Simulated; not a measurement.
## InSe (layers cut from the bulk crystal): the gap up the ladder of methods

Wanted: a ladder of band gaps for InSe (layers cut from the bulk crystal), from density functionals to G0W0.

Method: density functionals, hybrids and G0W0, plane waves, PAW.

### 1. Set-up

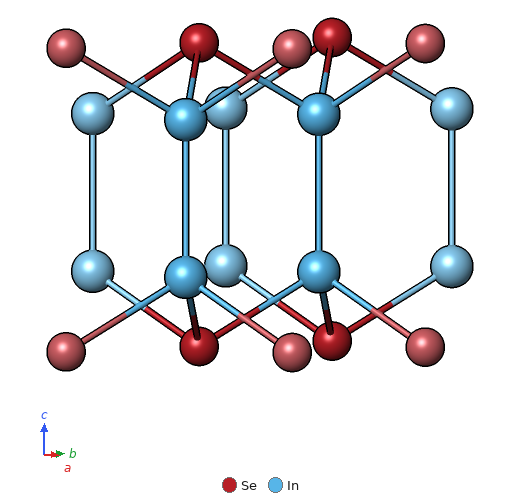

Start, viewed from the side, with the c axis up; selenium red, indium blue. 1×2×1 cells are drawn. Some periodic images of atoms are drawn too.

The cell holds 4 atoms: 2 Se and 2 In. Its edges and angles: a = 4.028 Å, b = 4.028 Å, c = 34.000 Å, α = 90.0°, β = 90.0°, γ = 120.0°. It derives from InSe. Vacuum lies along c.

The structure was relaxed with PBE-D3(BJ). At the settings of the band run the largest force is still 0.07 eV/Å. The runs that relaxed it are not among those shown. The default PAW set here is soft_2. Its files were made with PBE. The Coulomb interaction is cut off across the vacuum.

### 2. PBE on the 6×6×1 mesh

Levels along a band path and on the mesh show where this functional puts the band edges.

This step: DFT, PBE, plane waves, PAW.

File input.yaml:

```yaml
crystal:
  lattice:
    - [4.0283608186, 0.0, 0.0]
    - [-2.0141804093, 3.4886628045, 0.0]
    - [0.0, 0.0, 34.0]
  atoms:
    - { symbol: Se, position: [0.3333333333, 0.6666666667, 0.4208345916] }
    - { symbol: In, position: [0.6666666667, 0.3333333333, 0.4589064024] }
    - { symbol: In, position: [0.6666666667, 0.3333333333, 0.5410935976] }
    - { symbol: Se, position: [0.3333333333, 0.6666666667, 0.5791654084] }
  periodic: [true, true, false]
kpoints:
  mp_grid: { grid: [6, 6, 1] }
  band_path:
    path:
      - [0, 0, 0]
      - [0.5, 0, 0]
      - [0.3333333333333, 0.3333333333333, 0]
      - [0, 0, 0]
    npoints: 10
hamiltonian:
  xc: pbe
scf:
  occupations: { method: fermi_dirac, width: 0.02 }
  n_extra_bands: 5
output:
  eigenvalues: true
  forces: true
  stress: true
  write_density: true
  write_potential: true
  elf: true
  volumetric_format: npy
```

Launch:

```bash
dft run input.yaml --threads 3 --pin off --max-ram 92160MiB --backend cuda --events-out ev --progress --plain --runs-dir out --devices 1 --max-vram 13GiB
```

Numbers of over 12 decimals in the logs are rounded to 6 here.

What it wrote:

```text
scf.n_extra_bands = 5 over 29 filled bands (N_el = 58.0): the run solves 34 bands
GPUs: using 1 of 1 available (devices: 1).
Engine: dft, x86_64-unknown-linux-gnu
Pseudopotentials: kind: paw
Pseudopotential: Se, paw, valence charge 16, recommended cutoff 420 eV (normal), Se.paw
Pseudopotential: In, paw, valence charge 13, recommended cutoff 420 eV (normal), In.paw
Functional definition: PBE
  parameter kappa = 0.804
  parameter beta = 0.066725
  exchange = pbe_x(kappa = kappa, mu = beta*pi^2/3)
  correlation = pbe_c(beta = beta)
device memory: the entry about to start is reckoned to put 6.1 GiB on a device that reports 38.7 GiB free (of which the cap on the GPU budget leaves the run 13.0 GiB)
GPU FFT provider: cuFFT
GPU libraries: cuBLAS 13.8.2, cuFFT 12.4.0, cuSOLVER 12.3.4
Crystal: 4 atoms, lattice volume = 477.822 Å³
Basis set: ecut = 420 eV, 9353 PW (Γ), exchange–correlation on 54×54×480 points (8 copies of the dense FFT grid, shifted against one another)
Bands: 34, of which v1, the nominal top of the filled ones, is band 29 counted from 1 (28 counted from 0)
Symmetry: 12 space group operations
Space group: P-6m2 (ITA 187), of the structure as read, at distance tolerance 7.8e-5 Å
k-points: 7 of 36 (time reversal used)
Non-local potential: Se, projectors of the file, l = 0: 2, l = 1: 2, l = 2: 3, l = 3: 1
Non-local potential: In, projectors of the file, l = 0: 2, l = 1: 2, l = 2: 2, l = 3: 2
PAW form: soft (Blöchl's): semilocal exchange-correlation on the pseudo side does not see the compensation charge
PAW one-centre angular grid: Se, 590 points (default); XC on 64 Gauss nodes
PAW one-centre angular grid: In, 590 points (default); XC on 64 Gauss nodes
Initial density: superposition of atomic densities (neutral atoms: chi_scale 0, normalization atom), corrected by the library's trained network
Initial wavefunctions: pseudopotential atomic-orbital guess
GPU buffer pool allocated for 174960 grid points (all kernels)
GPU transforms: local potential and band sums: pruned to the plane-wave sphere, on 27×27×225
Functional: x = pbe(κ = 0.804, μ = 0.219515), c = pbe(β = 0.066725)
SCF iter   1: F=—  HF=-22135.921143 eV  |F-HF|=—  |Δ(HF+E_count)|=         —  Δρ=1.05e-3  dr2=1.25e-2  ethr=1.77e-3  ⟨swp⟩=14.6  Hψ=1423  notcnv=0
preconditioner: auto → Resta (q_TF=auto, 1.920 Å⁻¹)  ε∞=1.6  [insulator: Δε(μ)=1.626 eV  Ē_g=13.422 eV  σ=0.020 eV  W_gap=1.00  n_scr=62 (ndim 8)  ℏωp=10.5 eV  f_vac=0.738  D(μ)=0.00/eV (n_scr^D=0)  ε∞_Penn≈1.6  vacuum switching on, ρ_ref=1.3e-2 e/Å³]
SCF iter   2: F=—  HF=-22135.921118 eV  |F-HF|=—  |Δ(HF+E_count)|=   2.47e-5  Δρ=5.07e-4  dr2=6.50e-3  ethr=2.15e-5  ⟨swp⟩=4.0  Hψ=544  notcnv=0  defer=7
SCF iter   3: F=—  HF=-22135.920167 eV  |F-HF|=—  |Δ(HF+E_count)|=   9.51e-4  Δρ=2.61e-4  dr2=3.60e-4  ethr=1.12e-5  ⟨swp⟩=2.4  Hψ=299  notcnv=0  defer=7
SCF iter   4: F=—  HF=-22135.920430 eV  |F-HF|=—  |Δ(HF+E_count)|=   2.64e-4  Δρ=9.71e-5  dr2=4.83e-5  ethr=6.20e-7  ⟨swp⟩=3.3  Hψ=473  notcnv=0  defer=7
SCF iter   5: F=—  HF=-22135.920528 eV  |F-HF|=—  |Δ(HF+E_count)|=   9.73e-5  Δρ=3.02e-5  dr2=3.82e-6  ethr=8.33e-8  ⟨swp⟩=2.7  Hψ=427  notcnv=0  defer=7
SCF iter   6: F=—  HF=-22135.920535 eV  |F-HF|=—  |Δ(HF+E_count)|=   7.50e-6  Δρ=6.19e-6  dr2=1.88e-7  ethr=6.59e-9  ⟨swp⟩=2.9  Hψ=401  notcnv=0  defer=7
SCF iter   7: F=-22135.920536 eV  HF=-22135.920535 eV  |F-HF|=1.86e-8  |Δ(HF+E_count)|=   3.74e-7  Δρ=9.77e-7  dr2=4.64e-9  ethr=1.72e-10  ⟨swp⟩=20.6  Hψ=2310  notcnv=0
SCF 1 converged in 7 iterations: F = -22135.920536 eV  dr2 = 4.64e-9
  Residual-converged pass: ⟨swp⟩=1.1  Hψ=267  notcnv=0  max |occ|·‖R‖ = 6.8e-9 eV (tolerance 1.0e-8 eV)  dr2=4.64e-9  dr2_onsite=2.50e-9  max |Δocc| = 7.2e-27
[...]
device memory: the entry about to start is reckoned to put 4.1 GiB on a device that reports 36.6 GiB free (of which the cap on the GPU budget leaves the run 13.0 GiB)
NSCF: frozen V_eff on 31 k-points
SCF converged after 7 iterations
Free energy (F): -22135.920536 eV
Harris-Foulkes:  -22135.920535 eV  (|F-HF|=1.86e-8)
Internal energy: -22135.920536 eV  (E = F + TS)
E sigma→0 (E₀):  -22135.920536 eV
Fermi energy:    -5.159350 eV
--- Per-component energies (eV) ---
  E_band       = -1634.391519
  E_kinetic    = 721.829164
  E_local      = -135854.803737  (includes V_loc(G=0)·N_el)
  E_nonlocal   = -457.053412
  E_hartree    = 67259.412292
  E_xc         = -638.185290
  E_vxc        = -393.745710  (∫ρ·V_xc dr)
  E_paw        = -12132.839107  (= ΣΔE_a)
  E_vpaw       = -169.439480  (= ΣTr[D̂ρ^β])
  E_aug_tail   = -0.001149  (compensation charges beyond the density's cutoff)
  E_ewald      = 58965.720703
  E_smearing   = -0.000000  (= −TS)
  E_closure    = -0.000000  (closes the sum)
  Σ components = -22135.920536   (vs F -22135.920536, Δ=0.00e0)
--- Forces (eV/Å), atoms counted from 1 ---
  atom   1  Se     0.00000000     0.00000000    -0.07320952
  atom   2  In     0.00000000    -0.00000000    -0.06061753
  atom   3  In     0.00000000    -0.00000000     0.06061753
  atom   4  Se     0.00000000     0.00000000     0.07320952
  max |Σ_I F_I| component: 2.78e-17 eV/Å
--- 2D stress c σ (N/m, compression-positive) ---
        1.101518       0.000000       0.000000
        0.000000       1.101518       0.000000
        0.000000       0.000000       0.000000
  P = ½ c Tr σ = 1.1015 N/m
--- Band table (eV; the first three rows and the last of 7) ---
  k-point 0: bands = [... 25 lower, -6.4381, -6.3644, -6.3644, -6.0582, -4.3650, -3.1481, -0.9145, -0.9145, ... 1 higher]
  k-point 1: bands = [... 25 lower, -7.3829, -6.7431, -6.6353, -5.9897, -3.4506, -2.4826, -1.5786 (-1.5786°), -0.7129, ... 1 higher]
  k-point 2: bands = [... 25 lower, -7.6798, -7.2543, -7.0964, -6.3291, -3.4726, -3.3492, -1.4468, -1.1607, ... 1 higher]
  k-point 6: bands = [... 25 lower, -8.7162, -7.7044, -7.2466, -7.0577, -3.4140, -2.8801, -1.9427, -0.9337, ... 1 higher]
  ° read free of the cell's end (the report's vacuum.weakly_bound_levels)
```

Run time: 11 s. Hardware: 1 × NVIDIA H100 80GB HBM3 (shared by 6 runs) with 3 threads of AMD EPYC 7R13 (Zen 3), shared host; peak memory 1.1 GiB.

Numbers from this step:

```yaml
filled_bands: 29
gap: 1.622 eV
valence_top_at: k = (0.100, 0.100, 0.000)
conduction_bottom_at: Γ
least_direct_gap: 1.693 eV
cell_height: 34 Å
thickness_between_outer_atoms: 5.383 Å
ionisation_potential_top_face: 5.987 eV
electron_affinity_top_face: 4.365 eV
```

Over mesh and path the gap is 1.622 eV, from k = (0.100, 0.100, 0.000) to k = Γ. The least direct gap found is 1.693 eV, at k = Γ. On the 6×6×1 mesh alone the same run gives 1.625 eV, so that mesh misses an edge of PBE: 1.625 − 1.622 = +0.003 eV.

### 3. PBE+SOC on the 6×6×1 mesh

This run has two-component orbitals with spin-orbit coupling.

This step: DFT, PBE with spin-orbit coupling, plane waves, PAW.

input.yaml, the sections that differ from step 2:

```yaml
kpoints:
  mp_grid: { grid: [6, 6, 1] }
  band_path:
    path:
      - [0.0, 0.0, 0.0]
      - [0.5, 0.0, 0.0]
      - [0.3333333333, 0.3333333333, 0.0]
      - [0.1, 0.1, 0.0]
    npoints: 1
scf:
  occupations: { method: fixed }
  n_extra_bands: 10
magnetization:
  noncollinear: true
  spin_orbit: true
output:
  eigenvalues: true
  forces: true
  stress: true
# crystal, hamiltonian: as in step 2
```

What it wrote:

```text
[...]
GPUs: using 1 of 1 available (devices: 1).
[...]
non-collinear run that drives no moment, with spin-orbit: no starting moment large enough to seed its density (crystal.atoms[].spin), no starting occupations that ask for one, no magnetisation constraint and no magnetic field, so the semilocal B_xc is pinned to zero
[...]
GPU FFT provider: cuFFT
GPU libraries: cuBLAS 13.8.2, cuFFT 12.4.0, cuSOLVER 12.3.4
Crystal: 4 atoms, lattice volume = 477.822 Å³
Basis set: ecut = 420 eV, 9353 PW (Γ), exchange–correlation on 54×54×480 points (8 copies of the dense FFT grid, shifted against one another)
Bands: 68, of which v1, the nominal top of the filled ones, is band 58 counted from 1 (57 counted from 0)
Symmetry: 12 space group operations + 12 with time reversal
[...]
k-points: 7 of 36 (time reversal used)
[...]
atom   1  Se     0.00000000     0.00000000    -0.06981667
  atom   2  In     0.00000000    -0.00000000    -0.05500733
  atom   3  In     0.00000000    -0.00000000     0.05500733
  atom   4  Se     0.00000000     0.00000000     0.06981667
  max |Σ_I F_I| component: 1.62e-17 eV/Å
--- 2D stress c σ (N/m, compression-positive) ---
        1.077867       0.000000       0.000000
        0.000000       1.077867       0.000000
        0.000000       0.000000       0.000000
  P = ½ c Tr σ = 1.0779 N/m
--- Band table (eV; the first three rows and the last of 7) ---
  k-point 0: bands = [... 54 lower, -6.2195, -6.2195, -5.9907, -5.9907, -4.3566, -4.3566, -3.1553, -3.1553, ... 6 higher]
  k-point 1: bands = [... 54 lower, -6.6424, -6.6424, -5.9631, -5.9631, -3.4425, -3.4425, -2.4929, -2.4929, ... 6 higher]
  k-point 2: bands = [... 54 lower, -7.1093, -7.1093, -6.3110, -6.3110, -3.4750, -3.4750, -3.3385, -3.3385, ... 6 higher]
  k-point 6: bands = [... 54 lower, -7.2767, -7.2203, -7.1003, -7.0068, -3.4193, -3.3955, -2.9460, -2.8090, ... 6 higher]
  ° read free of the cell's end (the report's vacuum.weakly_bound_levels)
[key lines of the parts left out:]
SCF converged after 9 iterations
Magnetization: |M| = 0.0000 μB,  M = (+0.0000, +0.0000, +0.0000) μB
Free energy (F): -22140.094293 eV
Fermi energy:    -5.963052 eV
```

Elapsed: 10 s, on 1 × NVIDIA H100 80GB HBM3 (shared by 6 runs) with 3 threads; peak memory 1.2 GiB; 12 s of CPU time.

This step gave:

- gap: 1.600 eV
- valence top at: k = (0.100, 0.100, 0.000)
- conduction bottom at: Γ
- least direct gap: 1.634 eV
- cell height: 34 Å
- thickness between outer atoms: 5.383 Å
- ionisation potential (top face): 5.957 eV
- electron affinity (top face): 4.357 eV

Over mesh and listed points the gap is 1.600 eV, from k = (0.100, 0.100, 0.000) to k = Γ. The least direct gap found is 1.634 eV, at k = Γ. On the 6×6×1 mesh alone the same run gives 1.606 eV, so that mesh misses an edge of PBE+SOC: 1.606 − 1.600 = +0.006 eV. PBE+SOC against PBE: 1.600 − 1.622 = −0.022 eV, with the same mesh, set of files (read in its fully relativistic form for the spin-orbit run) and cutoff, and both edges at the same k points. The spin-orbit run sees mesh and listed points alone, so its gap is an upper bound: the coupling can move an edge off these points, the more so as this crystal has no centre of inversion, and the change over the zone, its sign included where it is small, is not known.

### 4. HSE06 on the 6×6×1 mesh

HSE06 mixes in a quarter of exact exchange at short range.

This step: DFT, HSE06, plane waves, PAW.

Edit input.yaml of step 3 so:

```diff
@@ -21,12 +21,7 @@
 hamiltonian:
-  xc: pbe
+  xc: hse06
 scf:
   occupations: { method: fixed }
-  n_extra_bands: 10
-magnetization:
-  noncollinear: true
-  spin_orbit: true
+  n_extra_bands: 5
 output:
   eigenvalues: true
-  forces: true
-  stress: true
```

What it wrote:

```text
[...]
GPUs: using 1 of 1 available (devices: 1).
[...]
davidson cushion auto → on  (no smearing: the cushion is to keep the highest requested band from converging to the state above it; pin scf.eigensolver.cushion to override)
[...]
GPU FFT provider: cuFFT
GPU libraries: cuBLAS 13.8.2, cuFFT 12.4.0, cuSOLVER 12.3.4
Crystal: 4 atoms, lattice volume = 477.822 Å³
Basis set: ecut = 420 eV, 9353 PW (Γ)
[...]
k-point 0: bands = [... 25 lower, -7.0672, -6.9874, -6.9874, -6.5938, -4.1337, -2.8785, -0.5697, -0.5697, ... 1 higher]
  k-point 1: bands = [... 25 lower, -8.0865, -7.3973, -7.2830, -6.5396, -3.1768, -2.2309, -1.2619, -0.3799, ... 1 higher]
  k-point 2: bands = [... 25 lower, -8.4326, -7.9552, -7.7896, -6.9042, -3.3516, -3.0568, -1.1841, -0.8717, ... 1 higher]
  k-point 6: bands = [... 25 lower, -9.5528, -8.4728, -7.9826, -7.6704, -3.3614, -2.5388, -1.7397, -0.6387, ... 1 higher]
  the weakly bound empty levels are not read free of the cell's end (exact_exchange)
[key lines of the parts left out:]
Free energy (F): -22146.944187 eV
Fermi energy:    -6.539650 eV
```

The job ended after 36 s (1 × NVIDIA H100 80GB HBM3 (shared by 6 runs) with 3 threads; peak memory 1.8 GiB; 48 s of CPU time).

Numbers from this step:

| Property | Result |
| --- | --- |
| gap | 2.404 eV |
| valence top at | k = (0.100, 0.100, 0.000) |
| conduction bottom at | Γ |
| least direct gap | 2.460 eV |
| ionisation potential (top face) | 6.537 eV |
| electron affinity (top face) | 4.134 eV |
| exact-exchange fraction | 0.25 |

Over mesh and listed points the gap is 2.404 eV, from k = (0.100, 0.100, 0.000) to k = Γ. The least direct gap found is 2.460 eV, at k = Γ. On the 6×6×1 mesh alone the same run gives 2.406 eV, so that mesh misses an edge of HSE06: 2.406 − 2.404 = +0.002 eV. HSE06 against PBE: 2.404 − 1.622 = +0.782 eV, with the same mesh, files and cutoff, and both edges at the same k points.

(Part 1 of 2 ends here.)

[Paths, hosts, dates, memory and timing lines, banners, echoed tables and standing remarks are left out of the program output.]

[Logs are printed without paths, hosts, clocks, repeated set-up lines and the standing remarks that a program may print on its own settings, such as how far it seeks lower states.]

[Runs of the session that timed out or met a known fault of the program may be left out.]

[Cells called generated may have been cut or substituted from an entry of the Crystallography Open Database or the Materials Project.]

[Hosts, paths, dates, database ids (printed as entryN), source tags and the programs' standing remarks are cut or masked in the printed files.]
